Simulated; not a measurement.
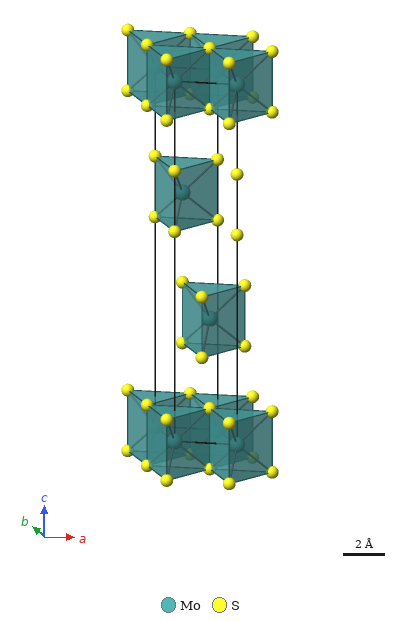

*The structure (polyhedral view of the cell 3 times as large as that of the calculation, set on its symmetry axes, seen slightly off an axis; polyhedra are completed across the faces of the cell).*

Phonon calculation, with input and output: MoS2

MoS2 (R3m, 3 atoms in the cell), computed with DFT, r2SCAN, PAW with the program's default frozen-core files, scalar-relativistic; harmonic phonons by finite displacements, no spin polarisation.

The structure derives from an entry of the Crystallography Open Database. It belongs to a series of runs on one base structure; here: zone-centre phonons by PAW under 2 GPa.

**Input file**
```yaml
crystal:
  lattice:
    - [1.58494090724, 0.91506605944, 6.14292369797]
    - [-1.58494090724, 0.91506605944, 6.14292369797]
    - [0.0, -1.83013211889, 6.14292369797]
  atoms:
    - { symbol: Mo, position: [9.3693348e-05, 9.3693348e-05, 9.3693348e-05] }
    - { symbol: S, position: [0.249208626121, 0.249208626121, 0.249208626121] }
    - { symbol: S, position: [0.417697680531, 0.417697680531, 0.417697680531] }
kpoints:
  mp_grid: { grid: [8, 8, 8] }
scf:
  occupations: { method: fixed }
hamiltonian:
  xc: r2scan
  pseudopotentials: { kind: paw }
phonons:
  supercell: [1, 1, 1]
```

Machine: 1 thread of Intel Xeon (Granite Rapids), 96 GiB of memory available, shared host.

Run as:
```bash
dft run input.yaml --threads 1 --pin off --max-ram 3072MiB --backend cpu --events-out ev --progress --plain --runs-dir out
```

**Log**
```
Engine: dft, x86_64-unknown-linux-gnu
Pseudopotentials: kind: paw
Pseudopotential: Mo, paw, valence charge 14, recommended cutoff 500 eV (meta_gga), Mo.paw
Pseudopotential: S, paw, valence charge 6, recommended cutoff 500 eV (meta_gga), S.paw
Functional definition: r2SCAN
  parameter k0 = 0.174
  parameter k1 = 0.065
  parameter a1 = 4.9479
  exchange = r2scan_x(k0 = k0, k1 = k1, a1 = a1)
  correlation = r2scan_c
Crystal: 3 atoms, lattice volume = 53.455 Å³
Basis set: ecut = 500 eV, 1355 PW (Γ), exchange–correlation on 240×240×240 points (125 copies of the dense FFT grid, shifted against one another)
Bands: 17, of which v1, the nominal top of the filled ones, is band 13 counted from 1 (12 counted from 0)
Symmetry: 6 space group operations
k-points: 65 of 512 (time reversal used)
Non-local potential: Mo, projectors of the file, l = 0: 3, l = 1: 2, l = 2: 2, l = 3: 1
Non-local potential: S, projectors of the file, l = 0: 2, l = 1: 2, l = 2: 2
PAW form: soft (Blöchl's): semilocal exchange-correlation on the pseudo side does not see the compensation charge
PAW frozen core: Mo, regenerated for the run's functional (the file was generated under x = pbe(κ = 0.804, μ = 0.2195149727645171), c = pbe(β = 0.06672455060314922))
PAW frozen core: S, regenerated for the run's functional (the file was generated under x = pbe(κ = 0.804, μ = 0.2195149727645171), c = pbe(β = 0.06672455060314922))
PAW one-centre angular grid: Mo, 590 points (default); XC on 160 Gauss nodes
PAW one-centre angular grid: S, 302 points (default); XC on 160 Gauss nodes
Initial density: superposition of atomic densities (neutral atoms: chi_scale 0, normalization atom), corrected by the library's trained network
Initial wavefunctions: pseudopotential atomic-orbital guess
Functional: x = r2scan, c = r2scan; τ floored in thin density (d = 2e-4 eV/Å³)
SCF iter   1: F=—  HF=-6782.096946 eV  |F-HF|=—  |Δ(HF+E_count)|=         —  Δρ=1.04e-2  dr2=7.79e-2  dr2_τ=5.13e-2  ethr=1.77e-3  ⟨swp⟩=5.0  Hψ=5165  notcnv=0  defer=102
preconditioner: auto → none  [insulator: Δε(μ)=1.101 eV  Ē_g=8.672 eV  n_scr=16 (ndim 8)  ℏωp=21.5 eV  f_vac=0.015  ε∞_Penn≈7.2]
SCF iter   2: F=—  HF=-6782.180313 eV  |F-HF|=—  |Δ(HF+E_count)|=   8.34e-2  Δρ=1.37e-2  dr2=2.94e-1  dr2_τ=1.86e-2  ethr=3.00e-4  ⟨swp⟩=3.4  Hψ=2587  notcnv=0  defer=129  recentre
SCF iter   3: F=—  HF=-6782.137764 eV  |F-HF|=—  |Δ(HF+E_count)|=   4.25e-2  Δρ=5.87e-3  dr2=1.15e-2  dr2_τ=4.50e-4  ethr=3.00e-4  ⟨swp⟩=2.4  Hψ=1723  notcnv=0  defer=127
SCF iter   4: F=—  HF=-6782.141045 eV  |F-HF|=—  |Δ(HF+E_count)|=   3.28e-3  Δρ=1.27e-3  dr2=3.25e-4  dr2_τ=6.02e-5  ethr=4.42e-5  ⟨swp⟩=2.5  Hψ=2078  notcnv=0  defer=130
SCF iter   5: F=—  HF=-6782.141352 eV  |F-HF|=—  |Δ(HF+E_count)|=   3.07e-4  Δρ=2.24e-4  dr2=2.69e-5  dr2_τ=3.76e-6  ethr=1.25e-6  ⟨swp⟩=2.1  Hψ=1862  notcnv=0  defer=130
SCF iter   6: F=—  HF=-6782.141362 eV  |F-HF|=—  |Δ(HF+E_count)|=   1.02e-5  Δρ=1.36e-4  dr2=1.82e-5  dr2_τ=9.52e-7  ethr=1.03e-7  ⟨swp⟩=2.1  Hψ=1654  notcnv=0  defer=79
SCF iter   7: F=—  HF=-6782.141360 eV  |F-HF|=—  |Δ(HF+E_count)|=   2.32e-6  Δρ=7.37e-5  dr2=1.28e-6  dr2_τ=1.14e-7  ethr=7.00e-8  ⟨swp⟩=2.6  Hψ=1470  notcnv=0  defer=20
SCF iter   8: F=—  HF=-6782.141311 eV  |F-HF|=—  |Δ(HF+E_count)|=   4.84e-5  Δρ=1.76e-5  dr2=6.14e-8  dr2_τ=8.01e-9  ethr=4.93e-9  ⟨swp⟩=2.0  Hψ=1755  notcnv=0  defer=9
SCF iter   9: F=—  HF=-6782.141311 eV  |F-HF|=—  |Δ(HF+E_count)|=   1.42e-7  Δρ=2.95e-6  dr2=2.98e-9  dr2_τ=3.89e-10  ethr=2.36e-10  ⟨swp⟩=2.0  Hψ=1884  notcnv=0  defer=9
SCF iter  10: F=—  HF=-6782.141311 eV  |F-HF|=—  |Δ(HF+E_count)|=   4.67e-9  Δρ=6.74e-7  dr2=4.53e-10  dr2_τ=2.01e-11  ethr=1.14e-11  ⟨swp⟩=2.0  Hψ=1715  notcnv=0  defer=9
SCF iter  11: F=—  HF=-6782.141311 eV  |F-HF|=—  |Δ(HF+E_count)|=  2.19e-10  Δρ=4.10e-7  dr2=2.22e-10  dr2_τ=9.95e-12  ethr=1.74e-12  ⟨swp⟩=2.0  Hψ=1690  notcnv=0  defer=9
SCF iter  12: F=-6782.141311 eV  HF=-6782.141311 eV  |F-HF|=1.55e-11  |Δ(HF+E_count)|=  5.46e-12  Δρ=1.61e-7  dr2=2.60e-11  dr2_τ=2.88e-13  ethr=1.00e-12  ⟨swp⟩=5.3  Hψ=5282  notcnv=0
SCF 1 converged in 12 iterations: F = -6782.141311 eV  dr2 = 2.60e-11
  greatest PAW one-centre occupation: 0.996 electrons in one spin orbital (limit 2), on the Mo atom at site 0 (counted from 0), in its partial waves of l = 0
Initial density: handed on by an earlier stage of this run
Initial wavefunctions: those handed on with the density
iter 1 solved again at ethr=1.00e-12 eV; its pass at ethr=3.10e-3 eV (dr2=3.30e-11 eV) is discarded
SCF iter   1: F=—  HF=-6782.141311 eV  |F-HF|=—  |Δ(HF+E_count)|=         —  Δρ=1.61e-7  dr2=2.60e-11  dr2_τ=2.82e-13  ethr=1.00e-12  ⟨swp⟩=2.4  Hψ=5592  notcnv=0
preconditioner: auto → none  [insulator: Δε(μ)=1.111 eV  Ē_g=8.602 eV  n_scr=16 (ndim 8)  ℏωp=21.5 eV  f_vac=0.014  ε∞_Penn≈7.3]
SCF iter   2: F=—  HF=-6782.141311 eV  |F-HF|=—  |Δ(HF+E_count)|=  1.27e-11  Δρ=2.51e-7  dr2=1.01e-10  dr2_τ=6.09e-12  ethr=1.00e-12  ⟨swp⟩=4.9  Hψ=3922  notcnv=0  recentre
SCF iter   3: F=-6782.141311 eV  HF=-6782.141311 eV  |F-HF|=3.64e-12  |Δ(HF+E_count)|=  1.00e-11  Δρ=6.95e-8  dr2=1.22e-12  dr2_τ=7.79e-14  ethr=1.00e-12  ⟨swp⟩=3.5  Hψ=3898  notcnv=0
SCF 2 converged in 3 iterations: F = -6782.141311 eV  dr2 = 1.22e-12
Symmetry: 2 space group operations
k-points: 150 of 512 (time reversal used)
iter 1 solved again at ethr=6.20e-8 eV; its pass at ethr=3.10e-3 eV (dr2=1.61e-5 eV) is discarded
SCF iter   1: F=—  HF=-6782.141288 eV  |F-HF|=—  |Δ(HF+E_count)|=         —  Δρ=1.49e-4  dr2=2.23e-5  dr2_τ=1.38e-6  ethr=6.20e-8  ⟨swp⟩=3.0  Hψ=14652  notcnv=0  defer=300
preconditioner: auto → none  [insulator: Δε(μ)=1.108 eV  Ē_g=8.602 eV  n_scr=16 (ndim 8)  ℏωp=21.5 eV  f_vac=0.014  ε∞_Penn≈7.3]
SCF iter   2: F=—  HF=-6782.141290 eV  |F-HF|=—  |Δ(HF+E_count)|=   1.78e-6  Δρ=1.29e-4  dr2=2.92e-5  dr2_τ=1.10e-6  ethr=6.20e-8  ⟨swp⟩=2.0  Hψ=3774  notcnv=0  defer=212
SCF iter   3: F=—  HF=-6782.141285 eV  |F-HF|=—  |Δ(HF+E_count)|=   5.11e-6  Δρ=5.37e-5  dr2=7.02e-7  dr2_τ=5.63e-8  ethr=6.20e-8  ⟨swp⟩=2.0  Hψ=3588  notcnv=0  defer=148
SCF iter   4: F=—  HF=-6782.141235 eV  |F-HF|=—  |Δ(HF+E_count)|=   5.04e-5  Δρ=1.12e-5  dr2=2.35e-8  dr2_τ=2.62e-9  ethr=2.70e-9  ⟨swp⟩=2.4  Hψ=4046  notcnv=0  defer=23
SCF iter   5: F=—  HF=-6782.141235 eV  |F-HF|=—  |Δ(HF+E_count)|=   2.08e-8  Δρ=2.64e-6  dr2=4.55e-9  dr2_τ=5.73e-10  ethr=9.03e-11  ⟨swp⟩=2.4  Hψ=4406  notcnv=0  defer=23
SCF iter   6: F=—  HF=-6782.141235 eV  |F-HF|=—  |Δ(HF+E_count)|=   1.58e-9  Δρ=2.70e-6  dr2=1.14e-8  dr2_τ=6.36e-10  ethr=1.75e-11  ⟨swp⟩=2.8  Hψ=4739  notcnv=0  defer=23  recentre
SCF iter   7: F=—  HF=-6782.141235 eV  |F-HF|=—  |Δ(HF+E_count)|=   1.58e-9  Δρ=1.26e-6  dr2=1.12e-9  dr2_τ=3.12e-11  ethr=1.75e-11  ⟨swp⟩=2.0  Hψ=3551  notcnv=0  defer=23
SCF iter   8: F=—  HF=-6782.141235 eV  |F-HF|=—  |Δ(HF+E_count)|=  4.55e-12  Δρ=2.46e-7  dr2=3.28e-11  dr2_τ=1.00e-12  ethr=4.32e-12  ⟨swp⟩=2.9  Hψ=3758  notcnv=0  defer=23
SCF iter   9: F=-6782.141235 eV  HF=-6782.141235 eV  |F-HF|=1.82e-12  |Δ(HF+E_count)|=  9.09e-12  Δρ=3.59e-8  dr2=3.63e-13  dr2_τ=6.31e-14  ethr=1.00e-12  ⟨swp⟩=6.0  Hψ=11639  notcnv=0
SCF 3 converged in 9 iterations: F = -6782.141235 eV  dr2 = 3.63e-13
iter 1 solved again at ethr=9.59e-12 eV; its pass at ethr=3.10e-3 eV (dr2=2.49e-9 eV) is discarded
SCF iter   1: F=—  HF=-6782.141235 eV  |F-HF|=—  |Δ(HF+E_count)|=         —  Δρ=2.78e-6  dr2=2.68e-9  dr2_τ=4.46e-8  ethr=9.59e-12  ⟨swp⟩=3.0  Hψ=14578  notcnv=0  defer=159
preconditioner: auto → none  [insulator: Δε(μ)=1.109 eV  Ē_g=8.602 eV  n_scr=16 (ndim 8)  ℏωp=21.5 eV  f_vac=0.014  ε∞_Penn≈7.3]
SCF iter   2: F=—  HF=-6782.141235 eV  |F-HF|=—  |Δ(HF+E_count)|=   2.24e-8  Δρ=2.97e-6  dr2=1.21e-8  dr2_τ=9.24e-10  ethr=9.59e-12  ⟨swp⟩=2.0  Hψ=4507  notcnv=0  defer=159  recentre
SCF iter   3: F=—  HF=-6782.141235 eV  |F-HF|=—  |Δ(HF+E_count)|=   1.75e-9  Δρ=1.54e-6  dr2=3.13e-10  dr2_τ=1.10e-10  ethr=9.59e-12  ⟨swp⟩=2.0  Hψ=3574  notcnv=0  defer=159
SCF iter   4: F=—  HF=-6782.141235 eV  |F-HF|=—  |Δ(HF+E_count)|=  2.87e-10  Δρ=6.04e-7  dr2=3.87e-11  dr2_τ=2.09e-11  ethr=1.20e-12  ⟨swp⟩=2.4  Hψ=4554  notcnv=0  defer=159
SCF iter   5: F=-6782.141235 eV  HF=-6782.141235 eV  |F-HF|=5.46e-12  |Δ(HF+E_count)|=  6.73e-11  Δρ=6.44e-8  dr2=2.47e-12  dr2_τ=3.15e-13  ethr=1.00e-12  ⟨swp⟩=5.1  Hψ=12707  notcnv=0
SCF 4 converged in 5 iterations: F = -6782.141235 eV  dr2 = 2.47e-12
iter 1 solved again at ethr=2.88e-8 eV; its pass at ethr=3.10e-3 eV (dr2=7.48e-6 eV) is discarded
SCF iter   1: F=—  HF=-6782.141325 eV  |F-HF|=—  |Δ(HF+E_count)|=         —  Δρ=1.01e-4  dr2=8.86e-6  dr2_τ=6.04e-7  ethr=2.88e-8  ⟨swp⟩=3.1  Hψ=13307  notcnv=0  defer=262
preconditioner: auto → none  [insulator: Δε(μ)=1.110 eV  Ē_g=8.605 eV  n_scr=16 (ndim 8)  ℏωp=21.5 eV  f_vac=0.014  ε∞_Penn≈7.3]
SCF iter   2: F=—  HF=-6782.141324 eV  |F-HF|=—  |Δ(HF+E_count)|=   3.69e-7  Δρ=9.41e-5  dr2=1.43e-5  dr2_τ=6.46e-7  ethr=2.88e-8  ⟨swp⟩=2.0  Hψ=3750  notcnv=0  defer=155
SCF iter   3: F=—  HF=-6782.141323 eV  |F-HF|=—  |Δ(HF+E_count)|=   1.84e-6  Δρ=4.22e-5  dr2=1.14e-6  dr2_τ=9.75e-8  ethr=2.88e-8  ⟨swp⟩=2.0  Hψ=3542  notcnv=0  defer=144
SCF iter   4: F=—  HF=-6782.141272 eV  |F-HF|=—  |Δ(HF+E_count)|=   5.10e-5  Δρ=2.62e-5  dr2=7.65e-7  dr2_τ=5.37e-8  ethr=4.37e-9  ⟨swp⟩=2.0  Hψ=3493  notcnv=0  defer=29
SCF iter   5: F=—  HF=-6782.141271 eV  |F-HF|=—  |Δ(HF+E_count)|=   8.12e-8  Δρ=8.72e-6  dr2=1.45e-8  dr2_τ=1.50e-9  ethr=2.94e-9  ⟨swp⟩=2.6  Hψ=3313  notcnv=0  defer=29
SCF iter   6: F=—  HF=-6782.141271 eV  |F-HF|=—  |Δ(HF+E_count)|=   1.38e-8  Δρ=2.00e-6  dr2=1.19e-9  dr2_τ=1.86e-10  ethr=5.57e-11  ⟨swp⟩=2.0  Hψ=3938  notcnv=0  defer=29
SCF iter   7: F=—  HF=-6782.141271 eV  |F-HF|=—  |Δ(HF+E_count)|=  6.15e-10  Δρ=6.48e-7  dr2=9.61e-11  dr2_τ=1.10e-11  ethr=4.56e-12  ⟨swp⟩=2.8  Hψ=4289  notcnv=0  defer=29
SCF iter   8: F=-6782.141271 eV  HF=-6782.141271 eV  |F-HF|=1.82e-12  |Δ(HF+E_count)|=  9.64e-11  Δρ=1.03e-7  dr2=3.05e-12  dr2_τ=7.08e-13  ethr=1.00e-12  ⟨swp⟩=5.0  Hψ=13914  notcnv=0
SCF 5 converged in 8 iterations: F = -6782.141271 eV  dr2 = 3.05e-12
iter 1 solved again at ethr=2.27e-12 eV; its pass at ethr=3.10e-3 eV (dr2=5.90e-10 eV) is discarded
SCF iter   1: F=—  HF=-6782.141271 eV  |F-HF|=—  |Δ(HF+E_count)|=         —  Δρ=9.87e-7  dr2=3.74e-10  dr2_τ=2.29e-9  ethr=2.27e-12  ⟨swp⟩=3.8  Hψ=14492  notcnv=0  defer=157
preconditioner: auto → none  [insulator: Δε(μ)=1.109 eV  Ē_g=8.599 eV  n_scr=16 (ndim 8)  ℏωp=21.5 eV  f_vac=0.014  ε∞_Penn≈7.3]
SCF iter   2: F=—  HF=-6782.141271 eV  |F-HF|=—  |Δ(HF+E_count)|=  8.17e-10  Δρ=8.38e-7  dr2=8.76e-10  dr2_τ=7.22e-11  ethr=1.44e-12  ⟨swp⟩=2.0  Hψ=3900  notcnv=0  defer=157  recentre
SCF iter   3: F=—  HF=-6782.141271 eV  |F-HF|=—  |Δ(HF+E_count)|=  1.13e-10  Δρ=4.70e-7  dr2=8.70e-11  dr2_τ=5.59e-12  ethr=1.44e-12  ⟨swp⟩=2.0  Hψ=3524  notcnv=0  defer=157
SCF iter   4: F=—  HF=-6782.141271 eV  |F-HF|=—  |Δ(HF+E_count)|=  2.55e-11  Δρ=1.18e-7  dr2=7.29e-12  dr2_τ=1.63e-12  ethr=1.00e-12  ⟨swp⟩=1.0  Hψ=2551  notcnv=0  defer=157
SCF iter   5: F=-6782.141271 eV  HF=-6782.141271 eV  |F-HF|=0.00e0  |Δ(HF+E_count)|=  1.82e-12  Δρ=5.07e-8  dr2=1.49e-12  dr2_τ=2.37e-13  ethr=1.00e-12  ⟨swp⟩=6.0  Hψ=11130  notcnv=0
SCF 6 converged in 5 iterations: F = -6782.141271 eV  dr2 = 1.49e-12
iter 1 solved again at ethr=3.07e-8 eV; its pass at ethr=3.10e-3 eV (dr2=7.98e-6 eV) is discarded
SCF iter   1: F=—  HF=-6782.141321 eV  |F-HF|=—  |Δ(HF+E_count)|=         —  Δρ=1.02e-4  dr2=8.89e-6  dr2_τ=6.01e-7  ethr=3.07e-8  ⟨swp⟩=3.3  Hψ=13367  notcnv=0  defer=262
SCF iter   2: F=—  HF=-6782.141325 eV  |F-HF|=—  |Δ(HF+E_count)|=   3.43e-6  Δρ=9.55e-5  dr2=1.48e-5  dr2_τ=6.69e-7  ethr=3.07e-8  ⟨swp⟩=2.0  Hψ=3752  notcnv=0  defer=155
SCF iter   3: F=—  HF=-6782.141322 eV  |F-HF|=—  |Δ(HF+E_count)|=   3.06e-6  Δρ=4.26e-5  dr2=1.15e-6  dr2_τ=9.86e-8  ethr=3.07e-8  ⟨swp⟩=2.0  Hψ=3519  notcnv=0  defer=146
SCF iter   4: F=—  HF=-6782.141271 eV  |F-HF|=—  |Δ(HF+E_count)|=   5.08e-5  Δρ=2.63e-5  dr2=7.60e-7  dr2_τ=5.35e-8  ethr=4.43e-9  ⟨swp⟩=2.0  Hψ=3474  notcnv=0  defer=29
SCF iter   5: F=—  HF=-6782.141271 eV  |F-HF|=—  |Δ(HF+E_count)|=   7.94e-8  Δρ=8.73e-6  dr2=1.45e-8  dr2_τ=1.50e-9  ethr=2.92e-9  ⟨swp⟩=2.6  Hψ=3322  notcnv=0  defer=29
SCF iter   6: F=—  HF=-6782.141271 eV  |F-HF|=—  |Δ(HF+E_count)|=   1.38e-8  Δρ=2.02e-6  dr2=1.22e-9  dr2_τ=1.91e-10  ethr=5.56e-11  ⟨swp⟩=2.0  Hψ=4013  notcnv=0  defer=29
SCF iter   7: F=—  HF=-6782.141271 eV  |F-HF|=—  |Δ(HF+E_count)|=  6.00e-10  Δρ=6.52e-7  dr2=9.93e-11  dr2_τ=1.09e-11  ethr=4.69e-12  ⟨swp⟩=2.5  Hψ=4116  notcnv=0  defer=29
SCF iter   8: F=-6782.141271 eV  HF=-6782.141271 eV  |F-HF|=0.00e0  |Δ(HF+E_count)|=  9.73e-11  Δρ=1.04e-7  dr2=3.09e-12  dr2_τ=6.81e-13  ethr=1.00e-12  ⟨swp⟩=5.0  Hψ=13864  notcnv=0
SCF 7 converged in 8 iterations: F = -6782.141271 eV  dr2 = 3.09e-12
iter 1 solved again at ethr=2.01e-12 eV; its pass at ethr=3.10e-3 eV (dr2=5.21e-10 eV) is discarded
SCF iter   1: F=—  HF=-6782.141272 eV  |F-HF|=—  |Δ(HF+E_count)|=         —  Δρ=1.13e-6  dr2=4.54e-10  dr2_τ=2.38e-9  ethr=2.01e-12  ⟨swp⟩=3.9  Hψ=14615  notcnv=0  defer=158
SCF iter   2: F=—  HF=-6782.141272 eV  |F-HF|=—  |Δ(HF+E_count)|=  8.37e-10  Δρ=8.44e-7  dr2=7.85e-10  dr2_τ=6.48e-11  ethr=1.75e-12  ⟨swp⟩=2.0  Hψ=3900  notcnv=0  defer=158
SCF iter   3: F=—  HF=-6782.141272 eV  |F-HF|=—  |Δ(HF+E_count)|=  8.28e-11  Δρ=5.48e-7  dr2=1.77e-10  dr2_τ=1.05e-11  ethr=1.75e-12  ⟨swp⟩=2.0  Hψ=3517  notcnv=0  defer=158
SCF iter   4: F=—  HF=-6782.141272 eV  |F-HF|=—  |Δ(HF+E_count)|=  5.46e-12  Δρ=2.29e-7  dr2=2.35e-11  dr2_τ=1.34e-12  ethr=1.00e-12  ⟨swp⟩=1.0  Hψ=2553  notcnv=0  defer=158
SCF iter   5: F=-6782.141272 eV  HF=-6782.141272 eV  |F-HF|=1.82e-12  |Δ(HF+E_count)|=  4.55e-12  Δρ=8.77e-8  dr2=1.91e-12  dr2_τ=3.55e-13  ethr=1.00e-12  ⟨swp⟩=5.0  Hψ=12010  notcnv=0
SCF 8 converged in 5 iterations: F = -6782.141272 eV  dr2 = 1.91e-12
SCF converged after 3 iterations
Free energy (F): -6782.141311 eV
Harris-Foulkes:  -6782.141311 eV  (|F-HF|=3.64e-12)
Internal energy: -6782.141311 eV  (E = F + TS)
E sigma→0 (E₀):  -6782.141311 eV
Fermi energy:    10.900498 eV
--- Per-component energies (eV) ---
  E_band       = -174.920077
  E_kinetic    = 655.339638
  E_local      = -1962.377747  (includes V_loc(G=0)·N_el)
  E_nonlocal   = 198.520831
  E_hartree    = 754.188709
  E_xc         = -362.872939
  E_vxc        = -446.320845  (∫ρ·V_xc dr)
  E_paw        = -4435.869381  (= ΣΔE_a)
  E_vpaw       = -154.189083  (= ΣTr[D̂ρ^β])
  E_aug_tail   = 0.000008  (compensation charges beyond the density's cutoff)
  E_vtau       = 25.729717  (kinetic-family band-sum trace: ∫τ·v_τ [+ j·A + Jᵃ·Aᵃ] dr)
  E_ewald      = -1628.629695
  E_core_change = -0.440737  (= ΣΔE_core)
  E_smearing   = -0.000000  (= −TS)
  E_closure    = 0.000000  (closes the sum)
  Σ components = -6782.141311   (vs F -6782.141311, Δ=0.00e0)
--- Forces (eV/Å), atoms counted from 1 ---
  atom   1  Mo     0.00000000     0.00000000    -0.00005219
  atom   2  S     -0.00000000    -0.00000000     0.00033674
  atom   3  S     -0.00000000     0.00000000    -0.00028387
  max |Σ_I F_I| component: 6.83e-7 eV/Å
--- Band table (eV; the first three rows and the last of 65) ---
  k-point 0: bands = ["-52.6824", "-26.0911", "-25.8642", "-25.8642", "-4.8729", "-3.1029", "3.6620", "7.3229", "7.3229", "8.4616", "8.4616", "9.5620", "9.6923", "13.0373", "13.0373", "13.4220", "13.4220"]
  k-point 1: bands = ["-52.6760", "-26.0785", "-25.9267", "-25.8783", "-4.6265", "-3.0292", "3.9422", "6.8388", "7.5738", "7.7142", "8.0996", "9.5642", "9.8191", "12.7574", "13.0233", "13.1700", "13.4247"]
  k-point 2: bands = ["-52.6606", "-26.0750", "-26.0478", "-25.9122", "-3.9735", "-2.8347", "4.4518", "6.0142", "6.5761", "7.4158", "8.2071", "9.1392", "9.3222", "12.2222", "12.7492", "13.6616", "14.0493"]
  k-point 64: bands = ["-52.6824", "-26.0912", "-25.8642", "-25.8642", "-4.6037", "-3.5520", "4.7276", "7.2144", "7.3058", "7.3058", "8.4941", "8.4941", "10.9005", "13.1383", "13.1383", "13.2792", "13.2792"]
--- Phonons: 6 displaced members + reference (amplitude 0.0025 Å, Σ member SCF iterations 40) ---
  symmetry images taken by strict's conditions (phonons.symmetry_images: auto; settled by no image being taken that strict refuses)
  ASR residual: 3.165e-4 → 0.000e0 eV/Å²; symmetrization residual: 2.006e-4 eV/Å²
  largest component of a force at the reference: 3.4e-4 eV/Å
  ASR residual per site (eV/Å²): 2.81e-4 3.17e-4 2.36e-4
  Γ frequencies (cm⁻¹): 0.00 0.00 0.00 289.66 289.66 385.78 385.78 419.28 471.78
  density of states and harmonic sums: on the 23×23×23 q-mesh, interpolated from the force constants of a 1×1×1 supercell (no non-analytic term)
  largest difference from the sums on the solved wave vectors: F 3.92e-1 eV, S 6.50e-4 and C_V 2.58e-4 eV/K
  zero-point energy: 0.164393 eV/cell   skipped modes (ω ≤ 0): 36, of them read as no rigid motion or as one in doubt: 33 (5.425e-3 modes/cell left out, lowest 0.00 cm⁻¹)   left out of the sums: 6.30e-4 of the cell's modes: C_V's classical limit lies that fraction below 3 k_B per atom; for a crystal, a wire or a layer, F and S can be off by more, and a phonons.interpolated_qmesh denser along its periods is the remedy for the sampling
```

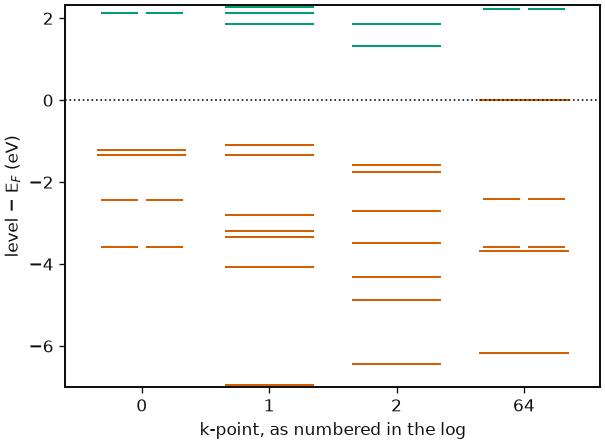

*Kohn–Sham levels near the Fermi level (dotted) at the few k-points that the log prints; levels within 0.02 eV of each other stand side by side.*

Among these points the highest filled and lowest empty levels are 1.32 eV apart; the gap on the full mesh, 1.11 eV, has an edge at a point that isn't printed.

**Results in brief**

```csv
quantity,value
outcome,converged
space group (tolerance 0.01 Å),R3m (160)
electrons treated,26
free energy,−6782.1413 eV
Fermi energy,10.900 eV
gap on the k-point mesh,1.11 eV
largest force (length of the vector),under 0.001 eV/Å
wall time,2.1 min
peak memory,1.5 GiB
```
